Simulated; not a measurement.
# Run report: CH5GeN, single-point calculation

- system: CH5GeN
- method: RKS PBE-D4/def2-TZVPP

The geometry comes from this level: PBE0-D4/def2-TZVP.

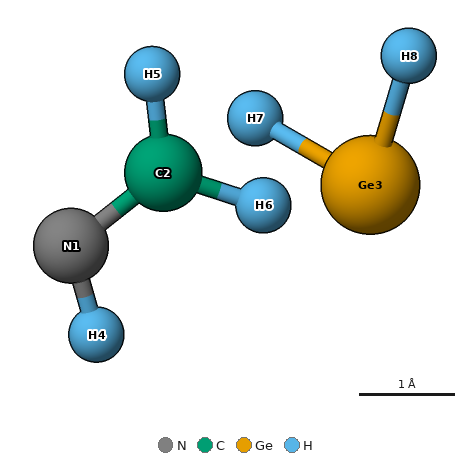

**Figure 1.** The structure as given in the input (ball-and-stick view, seen at a tilt; atoms are numbered from 1 in the order of the input). Sticks mark near contacts. Bond lengths as drawn: C–H 1.09 to 1.13 Å, C–N 1.25 Å, Ge–H 1.59 Å and H–N 1.02 Å.

The input:
```yaml
crystal:
  periodic: [false, false, false]
  atoms:
    - {symbol: N, position_ang: [-1.630003, 0.434763, -1.202235]}
    - {symbol: C, position_ang: [-0.457695, 0.704323, -0.855813]}
    - {symbol: Ge, position_ang: [0.858011, -0.669961, 1.324319]}
    - {symbol: H, position_ang: [-2.231155, 0.221080, -0.406291]}
    - {symbol: H, position_ang: [0.313388, 0.940049, -1.586614]}
    - {symbol: H, position_ang: [-0.145667, 0.790532, 0.222550]}
    - {symbol: H, position_ang: [0.856338, -1.643488, 0.066726]}
    - {symbol: H, position_ang: [2.135811, 0.098755, 0.762215]}
basis:
  gaussian: {orbitals: def2-TZVPP}
hamiltonian: {xc: pbe, dispersion: d4}
```

Hardware: 2 threads of Arm Neoverse V1, 23 GiB of memory available, shared host.

Launched with:
```bash
dft run in.yaml --threads 2 --pin off --events-out ev --progress --plain --max-ram 4352MiB
```

Output:
```
Functional definition: PBE
  name "PBE"
  cite "Perdew, Burke & Ernzerhof, Phys. Rev. Lett. 77, 3865 (1996) doi:10.1103/PhysRevLett.77.3865"
  parent pbe
  parameter kappa = 0.804
  parameter beta = 0.06672455060314922
  exchange = pbe_x(kappa = kappa, mu = beta*pi^2/3)
  correlation = pbe_c(beta = beta)
988 factors; their error is unknown
mean field evaluation 1: about -59105.5618 eV, gradient 6.1e1 eV
mean field evaluation 2: about -59039.2829 eV, gradient 1.4e2 eV
mean field evaluation 4: about -59112.8675 eV, gradient 1.3e1 eV
mean field evaluation 8: about -59113.3877 eV, gradient 1.2e-1 eV
mean field evaluation 16: about -59113.3660 eV, gradient 2.1e-4 eV
mean field -59113.36595623 eV, -2172.3761304130 hartree, gradient 5.5e-5 eV, S^2 0.000000; 0 other end points of the search recorded, 0 dependent functions left out
reference -59113.36598948 eV, -2172.3761316349 hartree; 25, 25 occupied and 155, 155 virtual orbitals, 988 factors
Total energy: -59113.49594222 eV, -2172.3809073100 hartree
```

Results in brief:

```json
{"quantity": "outcome", "value": "converged"}
{"quantity": "total energy", "value": "−59113.4959 eV"}
{"quantity": "mean-field energy", "value": "−59113.3660 eV"}
{"quantity": "dispersion energy", "value": "−0.1300 eV"}
{"quantity": "SCF solution under orbital rotations", "value": "stable"}
{"quantity": "wall time", "value": "2.1 s (CPU time 4 s)"}
{"quantity": "peak memory", "value": "0.18 GiB"}
```
